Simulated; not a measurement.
# Unstable phonons of Se

Se (space group Fd3̄m, No. 227); a = 6.170 Å. Frequencies computed with LDA by linear response on a 3 × 3 × 3 mesh of wavevectors (a plane-wave cutoff of 420 eV and 12 × 12 × 12 k-points), at the computed lattice constants.

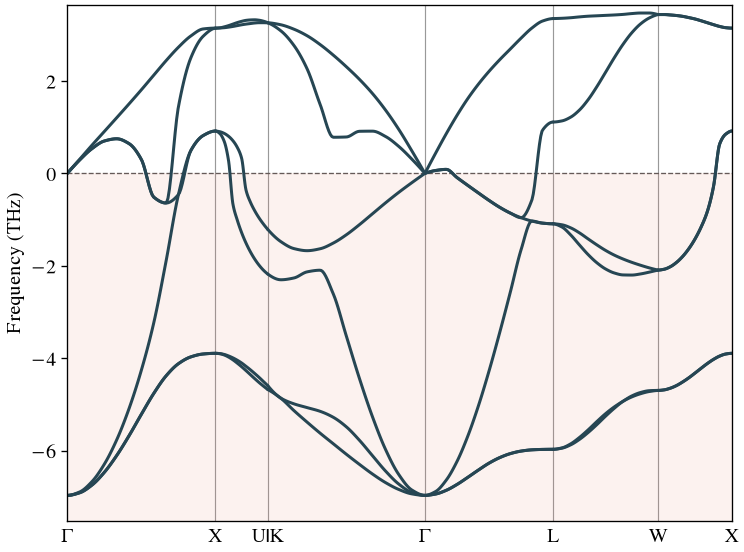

Imaginary frequencies are drawn below zero, as usual. Five branches dip below zero; the softest mode has 6.97i THz, at Γ. In the harmonic approximation the energy therefore falls when the atoms are displaced along that mode, so this structure of Se isn't a minimum of the energy with LDA. Interpolated over the whole Brillouin zone, roughly 69 % of the modes are imaginary.

This is not the usual form of Se, which has the space group P3₁21.

Cost of the run (DFPT phonons, LDA, Se, 2 atoms, k-mesh 12×12×12, cutoff 420 eV, q-mesh 3×3×3): 1.8 min of wall time on 2 threads of Intel Xeon 6975P-C (Granite Rapids), shared host.
